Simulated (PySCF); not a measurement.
**CS (SMILES [C-]#[S+]): TPSS/cc-pVTZ**

Aim: the vertical singlet–triplet gap of CS at TPSS/cc-pVTZ, from 2 runs. Input form: a Python script.

Program for the calculation: PySCF 2.14.0.

5 further runs of the same task are left out: 5 set aside as unsound or not needed.

**The experiment to reproduce.**

NIST CCCBDB quotes, for the gas: dipole moment 1.98 D.

The results are compared with them further down.

## Step 1: The structure to begin with

CS: 2 atoms, total charge 0, spin state singlet. SMILES: `[C-]#[S+]`. Geometry: the measured bond length.

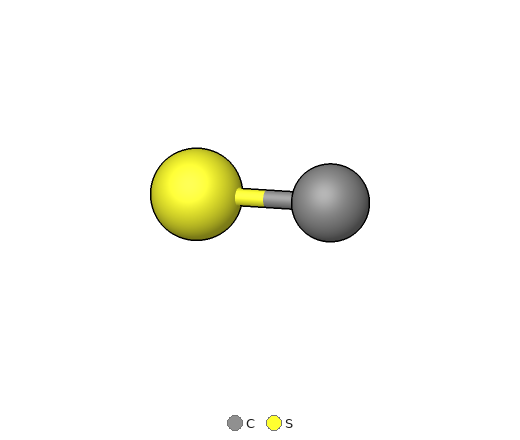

The structure, seen from a chosen angle (carbon grey, sulfur yellow).

## Step 2: A single-point energy at TPSS/cc-pVTZ

job.py reads:

```python
from pyscf import gto, dft

molecule = gto.M(
    atom='''
C      0.000000     0.000000     0.000000
S      0.000000     0.000000     2.900618
''',
    max_memory=1860,
    verbose=3,
    unit='bohr',
    basis='cc-pvtz',
    spin=0,
)

mf = dft.RKS(molecule, xc='tpss')
mf.grids.level = 5
mf.conv_tol = 1e-10
mf.kernel()
if not mf.converged:
    mf = mf.newton().run(mf.mo_coeff, mf.mo_occ)

e_final = mf.e_tot
print(f'total energy: {e_final:.8f} hartree')
```

Launch:

```sh
$ OMP_NUM_THREADS=1 python job.py
```

The log of the run:

```text
converged SCF energy = -436.273237815577
total energy: -436.27323782 hartree
```

Run time: 6.9 s. Hardware: 1 thread of Arm Neoverse V1, shared host; peak memory 0.33 GiB.

## Step 3: The triplet, same level

input.py reads:

```python
from pyscf import gto, dft

mol = gto.M(
    atom=[
    ('C', (0.000000, 0.000000, 0.000000)),
    ('S', (0.000000, 0.000000, 1.534941)),
],
    basis='cc-pvtz',
    verbose=4,
    spin=2,
    max_memory=1860,
)

mf = dft.UKS(mol)
mf.xc = 'tpss'
mf.grids.level = 5
mf.conv_tol = 1e-10
mf.kernel()
if not mf.converged:
    mf = mf.newton().run(mf.mo_coeff, mf.mo_occ)

e_tot = mf.e_tot
print('E = %.10f Eh' % e_tot)
```

Launch:

```sh
$ OMP_NUM_THREADS=1 python input.py
```

The log of the run:

```text
PySCF version 2.14.0

[INPUT] num. atoms = 2
[INPUT] num. electrons = 22
[INPUT] charge = 0
[INPUT] spin (= nelec alpha-beta = 2S) = 2
[INPUT] symmetry False subgroup None
[INPUT] Mole.unit = angstrom
[INPUT] Symbol           X                Y                Z      unit          X                Y                Z       unit  Magmom
[INPUT]  1 C      0.000000000000   0.000000000000   0.000000000000 AA    0.000000000000   0.000000000000   0.000000000000 Bohr   0.0
[INPUT]  2 S      0.000000000000   0.000000000000   1.534941000000 AA    0.000000000000   0.000000000000   2.900618107366 Bohr   0.0

nuclear repulsion = 33.0963940948349
number of shells = 18
number of NR pGTOs = 101
number of NR cGTOs = 64
basis = cc-pvtz
ecp = {}

[... 33 lines left out ...]
[... the frontier-level lines of each cycle are left out ...]
[... 9 lines left out ...]
[... 11 lines left out ...]
[... 11 lines left out ...]
[... 11 lines left out ...]
[... 5 lines left out ...]

cycle= 9 E= -436.154983082302  delta_E= -6.07e-08  |g|= 9.88e-05  |ddm|= 0.000497


cycle= 10 E= -436.154983089251  delta_E= -6.95e-09  |g|= 1.05e-05  |ddm|= 9.22e-05


cycle= 11 E= -436.154983089344  delta_E= -9.28e-11  |g|= 7.3e-07  |ddm|= 1.11e-05


Extra cycle  E= -436.154983089344  delta_E= 1.14e-13  |g|= 7.36e-07  |ddm|= 1.06e-06
converged SCF energy = -436.154983089344  <S^2> = 2.0258384  2S+1 = 3.0171765
E = -436.1549830893 Eh
```

Run time: 15 s. Hardware: 1 thread of Arm Neoverse V1, shared host; peak memory 0.34 GiB.

## Step 4: Outcome

Level: TPSS/cc-pVTZ.

```
                                        quantity          value
                           singlet: total energy  -436.27324 Eh
                          singlet: dipole moment         1.86 D
                            singlet: HOMO energy       -7.50 eV
                            singlet: LUMO energy       -3.17 eV
                          singlet: HOMO–LUMO gap        4.33 eV
                           triplet: total energy  -436.15498 Eh
                          triplet: dipole moment         0.01 D
     triplet: HOMO energy (highest over α and β)       -4.15 eV
                                   triplet: ⟨S²⟩          2.026
vertical energy of the triplet above the singlet       3.218 eV
```

In words: At this shape the triplet lies 3.22 eV (310 kJ/mol) above the singlet. At TPSS/cc-pVTZ: The measured dipole moment is 1.98 D (NIST CCCBDB); the computed value is 0.12 D (6 %) too low.
